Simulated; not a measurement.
# Au: a test of stability by relaxation

The task, for Au: break the symmetry and see whether a relaxation comes back.

Method: DFT PBEsol, scalar-relativistic, plane waves, PAW.

## (1) Starting point

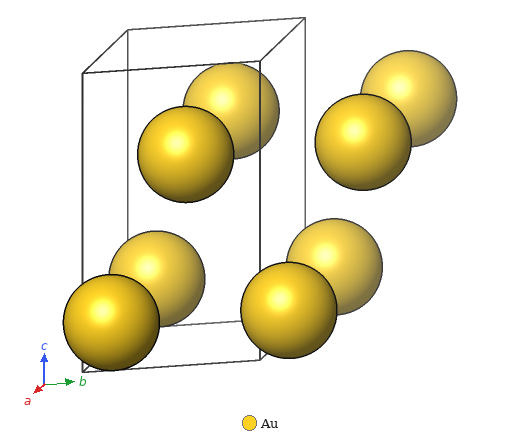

Start, viewed slightly off an axis; gold amber. 2×2×1 cells are drawn.

Coordinates:

```cif
data_structure
_symmetry_space_group_name_H-M 'P 1'
_symmetry_Int_Tables_number 1
_cell_length_a 2.8652
_cell_length_b 2.8652
_cell_length_c 4.7906
_cell_angle_alpha 90.000
_cell_angle_beta 90.000
_cell_angle_gamma 120.000
_cell_volume 34.06
loop_
_atom_site_label
_atom_site_type_symbol
_atom_site_fract_x
_atom_site_fract_y
_atom_site_fract_z
_atom_site_occupancy
Au1 Au 0.33333 0.66667 0.75000 1
Au2 Au 0.66667 0.33333 0.25000 1
```

It is the result of an earlier relaxation at this level (volume 17.03 Å³/atom; gap on the mesh: none (metal)).

## (2) Zero of energy

The reference gives a free energy of -26014.1720 eV, pressure 0.11 GPa, largest force 0.000 eV/Å and gap on the mesh none (metal). It was computed beforehand with the settings of the runs below.

## (3) Breaking the symmetry

All atoms moved at random, sigma 0.1 Å a component. Displacements in the unstrained cell, with the mean shift removed:

| atom | ux (Å) | uy (Å) | uz (Å) |
| --- | --- | --- | --- |
| Au1 | 0.018 | 0.005 | 0.102 |
| Au2 | -0.018 | -0.005 | -0.102 |

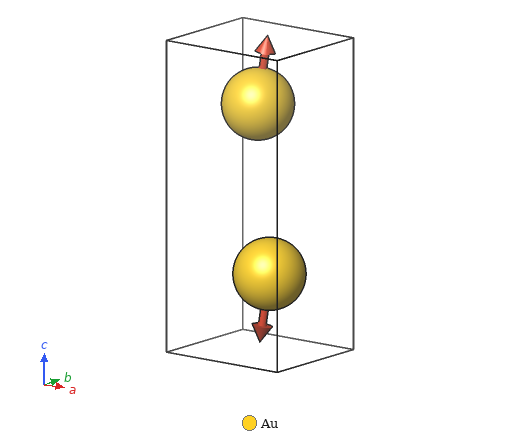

The displacements as arrows, enlarged. Each atom of the cell is drawn once.

## (4) Single point of the disturbed structure

input.yaml reads:

```yaml
crystal:
  lattice:
    - [2.865190121, 0.0, 0.0]
    - [-1.4325950605, 2.4813274315, 0.0]
    - [0.0, 0.0, 4.7905780137]
  atoms:
    - { symbol: Au, position: [0.3403871135, 0.6685452057, 0.7712586568] }
    - { symbol: Au, position: [0.6596128865, 0.3314547943, 0.2287413432] }
basis:
  ecutwfc: 420
kpoints:
  mp_grid: { grid: [12, 12, 8] }
hamiltonian:
  xc: pbesol
scf:
  occupations: { method: gaussian, width: 0.15 }
output:
  forces: true
  stress: true
  eigenvalues: true
```

On the command line:

```console
> dft run input.yaml --threads 2 --pin off --max-ram 5120MiB --backend cpu --events-out ev --progress --plain --runs-dir out
```

The log of the run, cut to the lines that bear on the results:

```text
Warning: RAYON_NUM_THREADS=2 ignored (pool sized by the plan → 2); use --threads N
[...]
Pseudopotentials: kind: paw
Pseudopotential: Au, paw, valence charge 19, recommended cutoff 420 eV (normal), Au.paw
Functional definition: PBEsol
[...]
Crystal: 2 atoms, lattice volume = 34.058 Å³
Basis set: ecut = 420 eV, 677 PW (Γ), exchange–correlation on 40×40×72 points (8 copies of the dense FFT grid, shifted against one another)
Bands: 23, of which v1, the nominal top of the filled ones, is band 19 counted from 1 (18 counted from 0)
Symmetry: 2 space group operations
Space group: P-1 (ITA 2), of the structure as read, at distance tolerance 3.2e-5 Å
k-points: 580 of 1152
[...]
SCF iter   1: F=—  HF=-26014.003738 eV  |F-HF|=—  |Δ(HF+E_count)|=         —  Δρ=6.90e-3  dr2=1.48e-2  ethr=1.77e-3  ⟨swp⟩=4.3  Hψ=48969  notcnv=0
[...]
SCF iter   6: F=-26014.000426 eV  HF=-26014.000426 eV  |F-HF|=1.84e-9  |Δ(HF+E_count)|=   9.68e-9  Δρ=4.93e-6  dr2=8.77e-9  ethr=2.63e-10  ⟨swp⟩=4.6  Hψ=45942  notcnv=0
[...]
SCF converged after 6 iterations
Free energy (F): -26014.000426 eV
[...]
E sigma→0 (E₀):  -26013.994464 eV
Entropy (-TS):   -0.011923 eV (-5.962 meV/atom)
Fermi energy:    20.459009 eV
[...]
--- Forces (eV/Å), atoms counted from 1 ---
  atom   1  Au    -0.03738978    -0.00790175    -1.74650408
  atom   2  Au     0.03738978     0.00790175     1.74650408
[...]
--- Stress (GPa, compression-positive) ---
        3.505592      -0.250733       0.411008
       -0.250733       3.648051       0.092790
        0.411008       0.092790       5.806871
  P = ⅓ Tr σ = 4.3202 GPa (43.202 kbar)
--- Band table (eV; the first three rows and the last of 580) ---
  k-point 0: bands = ["-85.0361", "-85.0210", "-36.5649", "-36.3734", "-36.3654", "-36.3295", "-36.3291", "-36.3223", "10.4653", "12.9597", "15.6864", "15.7859", "15.8062", "16.0296", "16.0384", "16.8966", "17.0094", "18.3046", "18.4282", "19.3618", "23.0266", "34.8279", "36.5819"]
[...]
```

It took 4.5 s on 2 threads of Intel Xeon Platinum 8488C (Sapphire Rapids), shared host; peak memory 0.64 GiB.

## (5) Relaxing from there

input.yaml: that of step 4 with these lines changed.

```diff
@@ -20 +20,6 @@
   eigenvalues: true
+relax:
+  adjacent_minimum: "off"
+  f_tol: 0.01
+  max_steps: 80
+  cell: { stress_tol: 0.1 }
```

On the command line:

```console
> dft run input.yaml --threads 2 --pin off --max-ram 5120MiB --backend cpu --events-out ev --progress --plain --runs-dir out
```

The log of the run:

```text
Warning: RAYON_NUM_THREADS=2 ignored (pool sized by the plan → 2); use --threads N
Engine: dft, x86_64-unknown-linux-gnu
[... 3 set-up lines as earlier in the session ...]
  exchange = pbesol_x
  correlation = pbesol_c
Crystal: 2 atoms, lattice volume = 34.058 Å³
Basis set: ecut = 420 eV, 677 PW (Γ), exchange–correlation on 40×40×72 points (8 copies of the dense FFT grid, shifted against one another)
Bands: 23, of which v1, the nominal top of the filled ones, is band 19 counted from 1 (18 counted from 0)
[... 2 set-up lines as earlier in the session ...]
k-points: 580 of 1152
Non-local potential: Au, projectors of the file, l = 0: 3, l = 1: 2, l = 2: 2, l = 3: 1
PAW form: soft (Blöchl's): semilocal exchange-correlation on the pseudo side does not see the compensation charge
PAW frozen core: Au, regenerated for the run's functional, and the local potential with it (the file was generated under x = pbe(κ = 0.804, μ = 0.2195149727645171), c = pbe(β = 0.06672455060314922))
PAW one-centre angular grid: Au, 590 points (default); XC on 64 Gauss nodes
Initial density: superposition of atomic densities (neutral atoms: chi_scale 0, normalization atom), corrected by the library's trained network
Initial wavefunctions: pseudopotential atomic-orbital guess
Functional: x = pbesol(κ = 0.804, μ = 0.12345679012345678), c = pbesol(β = 0.046)
SCF iter   1: F=—  HF=-26014.003738 eV  |F-HF|=—  |Δ(HF+E_count)|=         —  Δρ=6.90e-3  dr2=1.48e-2  ethr=1.77e-3  ⟨swp⟩=4.3  Hψ=48969  notcnv=0
preconditioner: auto → Kerker (q_TF=auto, 2.779 Å⁻¹)  [metal: Δε(μ)=0.002 eV  Ē_g=11.052 eV  σ=0.150 eV  W_gap=0.01  n_scr=10 (ndim 8)  ℏωp=29.8 eV  f_vac=0.000  D(μ)=1.08/eV (n_scr^D=2)]
SCF iter   2: F=—  HF=-26014.001073 eV  |F-HF|=—  |Δ(HF+E_count)|=   2.67e-3  Δρ=3.06e-3  dr2=2.61e-3  ethr=3.89e-5  ⟨swp⟩=2.0  Hψ=24383  notcnv=0
SCF iter   3: F=—  HF=-26014.000402 eV  |F-HF|=—  |Δ(HF+E_count)|=   6.71e-4  Δρ=6.93e-4  dr2=8.08e-5  ethr=6.86e-6  ⟨swp⟩=2.0  Hψ=18107  notcnv=0
SCF iter   4: F=—  HF=-26014.000425 eV  |F-HF|=—  |Δ(HF+E_count)|=   2.33e-5  Δρ=1.15e-4  dr2=2.30e-6  ethr=2.13e-7  ⟨swp⟩=2.4  Hψ=22093  notcnv=0
SCF iter   5: F=—  HF=-26014.000426 eV  |F-HF|=—  |Δ(HF+E_count)|=   6.79e-7  Δρ=2.46e-5  dr2=2.24e-7  ethr=6.06e-9  ⟨swp⟩=2.7  Hψ=24675  notcnv=0
SCF iter   6: F=-26014.000426 eV  HF=-26014.000426 eV  |F-HF|=1.84e-9  |Δ(HF+E_count)|=   9.72e-9  Δρ=4.93e-6  dr2=8.77e-9  ethr=2.63e-10  ⟨swp⟩=4.6  Hψ=45939  notcnv=0
SCF 1 converged in 6 iterations: F = -26014.000426 eV  dr2 = 8.77e-9
relax step   1: F+E_penalty+E_count = -26014.00042604 eV  Δ(F+E_penalty+E_count) = +0.000e0 eV  max|allowed force component| = 1.747e0 eV/Å  Δτ_max = 0.0000 Å  P = +4.320 GPa  Ω = 34.058 Å³  (6 SCF iters, dr2 threshold 1.00e-7 eV, accepted)
Crystal: 2 atoms, lattice volume = 33.487 Å³
Basis set: ecut = 420 eV, 663 PW (Γ), exchange–correlation on 40×40×72 points (8 copies of the dense FFT grid, shifted against one another)
Initial density: handed on by an earlier stage of this run
Initial wavefunctions: those handed on with the density
iter 1 solved again at ethr=1.10e-4 eV; its pass at ethr=3.10e-3 eV (dr2=4.19e-2 eV) is discarded
SCF iter   1: F=—  HF=-26014.005102 eV  |F-HF|=—  |Δ(HF+E_count)|=         —  Δρ=1.57e-2  dr2=4.07e-2  ethr=1.10e-4  ⟨swp⟩=1.0  Hψ=70390  notcnv=0
preconditioner: auto → Kerker (q_TF=auto, 2.786 Å⁻¹)  [metal: Δε(μ)=0.007 eV  Ē_g=11.192 eV  σ=0.150 eV  W_gap=0.03  n_scr=10 (ndim 8)  ℏωp=30.1 eV  f_vac=0.000  D(μ)=0.90/eV (n_scr^D=2)]
SCF iter   2: F=—  HF=-26014.000049 eV  |F-HF|=—  |Δ(HF+E_count)|=   5.05e-3  Δρ=8.72e-3  dr2=1.31e-2  ethr=1.07e-4  ⟨swp⟩=1.0  Hψ=13340  notcnv=0
SCF iter   3: F=—  HF=-26013.998156 eV  |F-HF|=—  |Δ(HF+E_count)|=   1.89e-3  Δρ=3.38e-4  dr2=1.58e-5  ethr=3.46e-5  ⟨swp⟩=2.0  Hψ=19173  notcnv=0
SCF iter   4: F=—  HF=-26013.998168 eV  |F-HF|=—  |Δ(HF+E_count)|=   1.19e-5  Δρ=1.01e-4  dr2=1.81e-6  ethr=4.15e-8  ⟨swp⟩=2.0  Hψ=23873  notcnv=0
SCF iter   5: F=-26013.998168 eV  HF=-26013.998168 eV  |F-HF|=4.16e-8  |Δ(HF+E_count)|=   4.22e-8  Δρ=2.34e-5  dr2=1.52e-7  ethr=5.26e-10  ⟨swp⟩=4.0  Hψ=64849  notcnv=0
SCF 2 converged in 5 iterations: F = -26013.998168 eV  dr2 = 1.52e-7
relax step   2: F+E_penalty+E_count = -26013.99816780 eV  Δ(F+E_penalty+E_count) = +2.258e-3 eV  max|allowed force component| = 1.867e0 eV/Å  Δτ_max = 0.1948 Å  P = +7.104 GPa  Ω = 33.487 Å³  energy of the carried Pulay correction = +1.736e-4 eV  (5 SCF iters, dr2 threshold 2.00e-7 eV, rejected (line search))
Crystal: 2 atoms, lattice volume = 34.747 Å³
Basis set: ecut = 420 eV, 687 PW (Γ), exchange–correlation on 40×40×72 points (8 copies of the dense FFT grid, shifted against one another)
iter 1 solved again at ethr=3.14e-5 eV; its pass at ethr=3.10e-3 eV (dr2=1.19e-2 eV) is discarded
SCF iter   1: F=—  HF=-26014.163918 eV  |F-HF|=—  |Δ(HF+E_count)|=         —  Δρ=8.46e-3  dr2=1.22e-2  ethr=3.14e-5  ⟨swp⟩=1.0  Hψ=67368  notcnv=0
preconditioner: auto → Kerker (q_TF=auto, 2.769 Å⁻¹)  [metal: Δε(μ)=0.061 eV  Ē_g=10.864 eV  σ=0.150 eV  W_gap=0.22  n_scr=10 (ndim 8)  ℏωp=29.5 eV  f_vac=0.000  D(μ)=0.84/eV (n_scr^D=2)]
SCF iter   2: F=—  HF=-26014.162346 eV  |F-HF|=—  |Δ(HF+E_count)|=   1.57e-3  Δρ=4.66e-3  dr2=3.92e-3  ethr=3.14e-5  ⟨swp⟩=1.0  Hψ=13340  notcnv=0
SCF iter   3: F=—  HF=-26014.161819 eV  |F-HF|=—  |Δ(HF+E_count)|=   5.27e-4  Δρ=2.67e-4  dr2=1.11e-5  ethr=1.03e-5  ⟨swp⟩=2.0  Hψ=18959  notcnv=0
SCF iter   4: F=—  HF=-26014.161820 eV  |F-HF|=—  |Δ(HF+E_count)|=   1.35e-6  Δρ=8.42e-5  dr2=1.64e-6  ethr=2.91e-8  ⟨swp⟩=2.5  Hψ=24303  notcnv=0
SCF iter   5: F=—  HF=-26014.161820 eV  |F-HF|=—  |Δ(HF+E_count)|=   7.24e-8  Δρ=1.86e-5  dr2=1.25e-7  ethr=4.30e-9  ⟨swp⟩=2.0  Hψ=19812  notcnv=0
SCF iter   6: F=—  HF=-26014.161820 eV  |F-HF|=—  |Δ(HF+E_count)|=   7.41e-9  Δρ=6.03e-6  dr2=1.19e-8  ethr=3.30e-10  ⟨swp⟩=2.6  Hψ=21732  notcnv=0
SCF iter   7: F=—  HF=-26014.161820 eV  |F-HF|=—  |Δ(HF+E_count)|=  9.64e-10  Δρ=1.25e-6  dr2=3.84e-10  ethr=3.14e-11  ⟨swp⟩=2.3  Hψ=24500  notcnv=0
SCF iter   8: F=-26014.161820 eV  HF=-26014.161820 eV  |F-HF|=2.18e-11  |Δ(HF+E_count)|=  3.64e-12  Δρ=2.56e-7  dr2=2.60e-11  ethr=1.00e-12  ⟨swp⟩=4.4  Hψ=45034  notcnv=0
SCF 3 converged in 8 iterations: F = -26014.161820 eV  dr2 = 2.60e-11
relax step   3: F+E_penalty+E_count = -26014.16182008 eV  Δ(F+E_penalty+E_count) = -1.614e-1 eV  max|allowed force component| = 8.646e-2 eV/Å  Δτ_max = 0.0974 Å  P = -2.968 GPa  Ω = 34.747 Å³  energy of the carried Pulay correction = -2.050e-4 eV  (8 SCF iters, accepted)
[... 10 lines left out ...]
relax step   4: F+E_penalty+E_count = -26014.17227382 eV  Δ(F+E_penalty+E_count) = -1.045e-2 eV  max|allowed force component| = 1.303e-3 eV/Å  Δτ_max = 0.0054 Å  P = +0.152 GPa  Ω = 34.052 Å³  energy of the carried Pulay correction = +1.857e-6 eV  (5 SCF iters, dr2 threshold 2.00e-7 eV, accepted)
[... 10 lines left out ...]
relax step   5: F+E_penalty+E_count = -26014.17350750 eV  Δ(F+E_penalty+E_count) = -1.234e-3 eV  max|allowed force component| = 8.442e-3 eV/Å  Δτ_max = 0.0123 Å  P = +0.280 GPa  Ω = 34.023 Å³  energy of the carried Pulay correction = +1.068e-5 eV  (5 SCF iters, dr2 threshold 2.00e-7 eV, accepted)
[... 8 lines left out ...]
relax step   6: F+E_penalty+E_count = -26014.17375969 eV  Δ(F+E_penalty+E_count) = -2.522e-4 eV  max|allowed force component| = 6.628e-3 eV/Å  Δτ_max = 0.0019 Å  P = +0.081 GPa  Ω = 34.063 Å³  energy of the carried Pulay correction = -1.287e-6 eV  (3 SCF iters, dr2 threshold 2.00e-7 eV, accepted)
[... 10 lines left out ...]
relax step   7: F+E_penalty+E_count = -26014.17440904 eV  Δ(F+E_penalty+E_count) = -6.493e-4 eV  max|allowed force component| = 4.034e-2 eV/Å  Δτ_max = 0.0121 Å  P = -0.541 GPa  Ω = 34.209 Å³  energy of the carried Pulay correction = -4.530e-5 eV  (5 SCF iters, dr2 threshold 2.00e-7 eV, accepted)
[... 7 lines left out ...]
relax step   8: F+E_penalty+E_count = -26014.17510707 eV  Δ(F+E_penalty+E_count) = -6.980e-4 eV  max|allowed force component| = 1.525e-3 eV/Å  Δτ_max = 0.0033 Å  P = +0.104 GPa  Ω = 34.073 Å³  energy of the carried Pulay correction = -4.313e-6 eV  (3 SCF iters, dr2 threshold 2.00e-7 eV, accepted)
[... 8 lines left out ...]
relax step   9: F+E_penalty+E_count = -26014.17522758 eV  Δ(F+E_penalty+E_count) = -1.205e-4 eV  max|allowed force component| = 9.134e-3 eV/Å  Δτ_max = 0.0084 Å  P = +0.025 GPa  Ω = 34.090 Å³  energy of the carried Pulay correction = -9.380e-6 eV  (4 SCF iters, dr2 threshold 1.10e-7 eV, accepted)
Basis set: ecut = 420 eV, 671 PW (Γ), exchange–correlation on 40×40×64 points (8 copies of the dense FFT grid, shifted against one another)
Initial wavefunctions: pseudopotential atomic-orbital guess (no wavefunctions were taken with the density)
iter 1 solved again at ethr=2.26e-9 eV; its pass at ethr=3.10e-3 eV (dr2=8.58e-7 eV) is discarded
SCF iter   1: F=—  HF=-26014.175222 eV  |F-HF|=—  |Δ(HF+E_count)|=         —  Δρ=2.39e-4  dr2=5.98e-7  ethr=2.26e-9  ⟨swp⟩=4.2  Hψ=94922  notcnv=0
preconditioner: auto → Kerker (q_TF=auto, 2.778 Å⁻¹)  [metal: Δε(μ)=0.038 eV  Ē_g=11.001 eV  σ=0.150 eV  W_gap=0.14  n_scr=10 (ndim 8)  ℏωp=29.8 eV  f_vac=0.000  D(μ)=0.56/eV (n_scr^D=2)]
SCF iter   2: F=—  HF=-26014.175209 eV  |F-HF|=—  |Δ(HF+E_count)|=   1.31e-5  Δρ=1.22e-4  dr2=1.57e-7  ethr=1.57e-9  ⟨swp⟩=1.0  Hψ=13340  notcnv=0
SCF iter   3: F=—  HF=-26014.175212 eV  |F-HF|=—  |Δ(HF+E_count)|=   3.58e-6  Δρ=1.93e-6  dr2=5.71e-10  ethr=4.13e-10  ⟨swp⟩=2.0  Hψ=19459  notcnv=0
SCF iter   4: F=-26014.175212 eV  HF=-26014.175212 eV  |F-HF|=3.64e-12  |Δ(HF+E_count)|=  1.93e-10  Δρ=4.49e-7  dr2=4.13e-11  ethr=1.00e-12  ⟨swp⟩=4.7  Hψ=49166  notcnv=0
SCF 10 converged in 4 iterations: F = -26014.175212 eV  dr2 = 4.13e-11
relax step  10: F+E_penalty+E_count = -26014.17521219 eV  Δ(F+E_penalty+E_count) = +1.539e-5 eV  max|allowed force component| = 9.076e-3 eV/Å  Δτ_max = 0.0000 Å  P = +0.022 GPa  Ω = 34.090 Å³  stress off target by 8.52e-2 GPa  SCF on the basis re-selected at this cell (its energy is not comparable with the rows above)  (4 SCF iters)
basis re-selected at this cell: Δ(F+E_penalty+E_count) = +1.539e-5 eV, ΔP = -0.002 GPa vs the last step (what re-selecting the basis moved, of the pressure what is left beyond the Pulay correction that the steps carried, after the strain that the cell walked since its last selection, with what the two solves' SCF thresholds leave and, on support functions, any second-order correction that the steps lacked; it is no measure of the basis error at this ecutwfc). The dense FFT grid was sized anew with the basis: this SCF ran on 20×20×32 points, the steps before it on 20×20×36, so part of this shift can come from that change (see relax.cell in the input reference). This SCF's stress stands 8.52e-2 GPa from its target on what of the cell is left free (relax.cell.stress_tol is 1.00e-1 GPa) and its largest allowed force component is 9.08e-3 eV/Å (relax.f_tol is 1.00e-2 eV/Å): within both
SCF converged after 4 iterations
Free energy (F): -26014.175212 eV
Harris-Foulkes:  -26014.175212 eV  (|F-HF|=3.64e-12)
Internal energy: -26014.168906 eV  (E = F + TS)
E sigma→0 (E₀):  -26014.172059 eV
Entropy (-TS):   -0.006307 eV (-3.153 meV/atom)
Fermi energy:    20.436355 eV
--- Per-component energies (eV) ---
  E_band       = -420.937964
  E_kinetic    = 1209.354550
  E_local      = -3414.296644  (includes V_loc(G=0)·N_el)
  E_nonlocal   = 155.241630
  E_hartree    = 1452.604718
  E_xc         = -453.228341
  E_vxc        = -549.302273  (∫ρ·V_xc dr)
  E_paw        = -19131.415676  (= ΣΔE_a)
  E_vpaw       = -727.147441  (= ΣTr[D̂ρ^β])
  E_aug_tail   = 0.002827  (compensation charges beyond the density's cutoff)
  E_ewald      = -5833.050928
  E_core_change = 0.618958  (= ΣΔE_core)
  E_smearing   = -0.006307  (= −TS)
  E_closure    = -0.000000  (closes the sum)
  Σ components = -26014.175212   (vs F -26014.175212, Δ=0.00e0)
--- Forces (eV/Å), atoms counted from 1 ---
  atom   1  Au    -0.00907628     0.00282095    -0.00027171
  atom   2  Au     0.00907628    -0.00282095     0.00027171
  max |Σ_I F_I| component: 0.00e0 eV/Å
--- Stress (GPa, compression-positive) ---
        0.076611      -0.031884      -0.006700
       -0.031884      -0.067045       0.002849
       -0.006700       0.002849       0.057761
  P = ⅓ Tr σ = 0.0224 GPa (0.224 kbar)
--- Band table (eV; the first three rows and the last of 580) ---
  k-point 0: bands = ["-85.0478", "-85.0370", "-36.5522", "-36.3823", "-36.3710", "-36.3563", "-36.3444", "-36.3361", "10.5116", "13.0474", "15.5259", "15.5716", "16.0200", "16.2166", "16.4736", "16.6374", "17.0107", "18.2167", "18.3369", "19.2967", "23.2761", "34.6408", "36.2458"]
  k-point 1: bands = ["-85.0474", "-85.0374", "-36.5444", "-36.3813", "-36.3697", "-36.3573", "-36.3524", "-36.3374", "10.6444", "13.0417", "15.5026", "15.5427", "15.9726", "16.1662", "16.4278", "16.7417", "17.1224", "18.2144", "18.3015", "18.5010", "24.3247", "34.4296", "36.4244"]
  k-point 2: bands = ["-85.0462", "-85.0385", "-36.5221", "-36.3785", "-36.3751", "-36.3659", "-36.3601", "-36.3412", "11.0287", "12.9866", "15.4707", "15.4752", "15.8507", "16.0867", "16.3151", "17.0044", "17.1777", "17.3753", "18.1736", "18.1986", "26.4300", "34.0520", "36.1341"]
  k-point 579: bands = ["-85.0354", "-85.0354", "-36.5409", "-36.5409", "-36.4058", "-36.4058", "-36.3987", "-36.3986", "13.3165", "13.3170", "14.4505", "14.4510", "17.1419", "17.1426", "18.1377", "18.1380", "18.6040", "18.6043", "20.4565", "20.4584", "24.0635", "24.0667", "33.3299"]
--- Relaxed structure (9 steps of the walk, 8 accepted, 1 SCFs on fresh bases) ---
  F+E_penalty+E_count = -26014.17521219 eV   max|allowed force component| = 9.076e-3 eV/Å   (the final SCF, on the basis selected at the relaxed cell)
  cell:  # Å, volume = 34.0897 Å³
    - [2.8979991017641975, -0.0656390869262287, 0.00027620538358180127]
    - [-1.5058446676423851, 2.5028713682287673, -0.00022424826245613053]
    - [0.0004618134860072527, -0.00016631705738126402, 4.764803918296714]
  atoms:
    - { symbol: Au, position: [0.3442508429466919, 0.664551218728674, 0.7500039582639768] }
    - { symbol: Au, position: [0.6557491570533084, 0.3354487812713264, 0.24999604173602338] }
```

Run time: 53 s. Hardware: 2 threads of Intel Xeon Platinum 8488C (Sapphire Rapids), shared host; peak memory 0.69 GiB.

Relaxation path:

| step | E - E(step 1) (eV/cell) | largest force component (eV/Å) | pressure (GPa) | volume (Å³) |
| --- | --- | --- | --- | --- |
| 1 | 0.0000 | 1.7465 | 4.32 | 34.06 |
| 2 | 0.0023 | 1.8668 | 7.10 | 33.49 |
| 3 | -0.1614 | 0.0865 | -2.97 | 34.75 |
| 4 | -0.1718 | 0.0013 | 0.15 | 34.05 |
| 5 | -0.1731 | 0.0084 | 0.28 | 34.02 |
| 6 | -0.1733 | 0.0066 | 0.08 | 34.06 |
| 7 | -0.1740 | 0.0403 | -0.54 | 34.21 |
| 8 | -0.1747 | 0.0015 | 0.10 | 34.07 |
| 9 | -0.1748 | 0.0091 | 0.02 | 34.09 |
| 10 | -0.1748 | 0.0091 | 0.02 | 34.09 |

Step 1 is the start. Step 10 repeats the geometry before it on a plane-wave basis chosen anew for that cell, so its energy need not be comparable with the rows above. Step 2 was tried and not accepted.

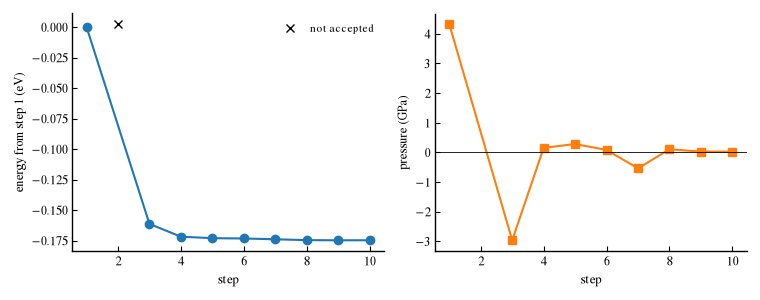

Energy and pressure along the relaxation.

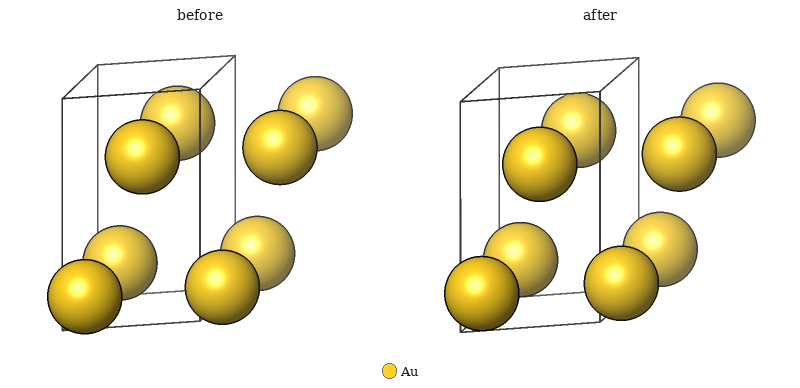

The structure before (left) and after (right) the relaxation, drawn at the same scale.

|  | before | after | change |
| --- | --- | --- | --- |
| a (Å) | 2.865 | 2.899 | +1.2 % |
| b (Å) | 2.865 | 2.921 | +1.9 % |
| c (Å) | 4.791 | 4.765 | -0.5 % |
| β (°) | 90.00 | 89.99 | 0.0 % |
| γ (°) | 120.00 | 122.33 | +1.9 % |
| volume (Å³/atom) | 17.03 | 17.04 | +0.1 % |
| shortest distance (Å) | 2.731 | 2.807 | +2.8 % |
| space group (0.01 Å) | P-1 | P2_1/m | changed |

The run keeps the 2 symmetry operations of the start, so it could not have lowered the symmetry.

## (6) Breaking the symmetry

All atoms moved at random, sigma 0.1 Å a component. Displacements in the unstrained cell, with the mean shift removed:

| atom | ux (Å) | uy (Å) | uz (Å) |
| --- | --- | --- | --- |
| Au1 | 0.058 | 0.097 | 0.061 |
| Au2 | -0.058 | -0.097 | -0.061 |

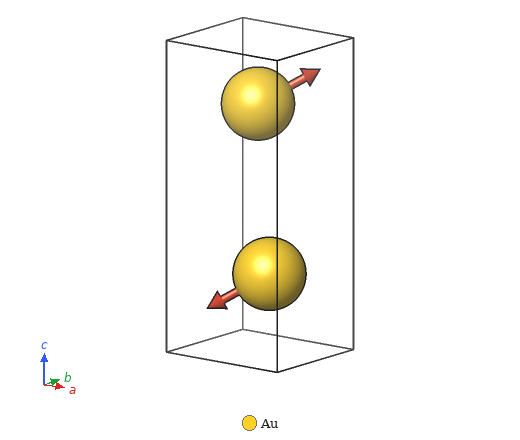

The displacements as arrows, enlarged. Each atom of the cell is drawn once.

(Continued in part 2 of 2.)
